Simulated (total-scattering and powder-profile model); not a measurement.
# CaFe₂O₄ on a powder diffractometer, simulated

CaFe₂O₄ (space group Pnma, No. 62), with a = 9.243 Å, b = 3.026 Å and c = 10.723 Å (computed by DFT). The scan is simulated, not measured: kinematic lines for Cu Kα₁ and Kα₂ radiation, an instrument's peak width, crystallites of 25 nm and a microstrain of 0.1 %, a background and counting noise; each point is the mean of five steps.

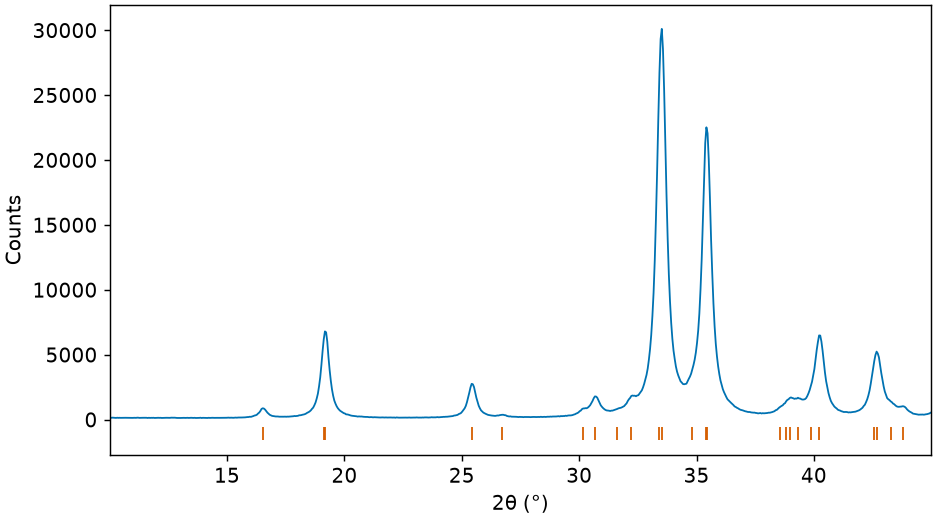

The ticks mark the lines that reach 0.4 % of the strongest. Of the 16 that reach 3 % of the strongest, ten form maxima of their own and six merge with neighbours. The highest peak, at 33.51°, is made mainly by two lines that merge: (302) and (004). Kα₂ sets a second peak of half the height beside each line, 0.11° higher for (311) at 42.7°, where a line is 0.45° wide, so that the two merge.
